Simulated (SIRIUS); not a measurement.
Mg

```
Mg
1.0
     4.48851    0.00000    0.00000
     0.00000    4.48851    0.00000
     0.00000    0.00000    4.48851
Mg
4
Direct
  0.00000 0.00000 0.00000
  0.50000 0.50000 0.00000
  0.50000 0.00000 0.50000
  0.00000 0.50000 0.50000
```

Space group Fm-3m; a structure from a database of computed crystals, not necessarily the ambient phase; spin-polarised.

All numbers below come from Kohn-Sham DFT of a periodic cell, PBE, all-electron FP-LAPW in SIRIUS.

### Predict the electron density between the atoms.

Mg–Mg (3.17 Å): ρ is about 0.1 e/Å³ halfway.

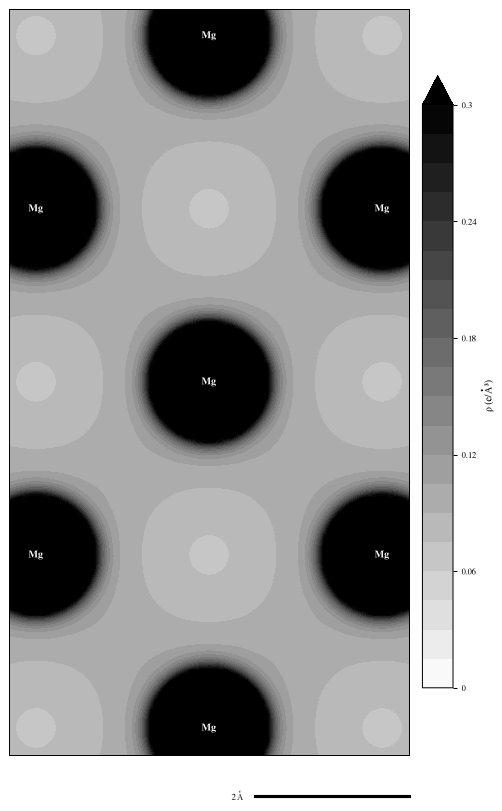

Computed electron density on the (001) plane of the conventional cell. 

Run time: the PBE band structure behind this took 20 s (wall time) on one thread of Intel Xeon 6975P-C (Granite Rapids). The host was shared with other jobs.
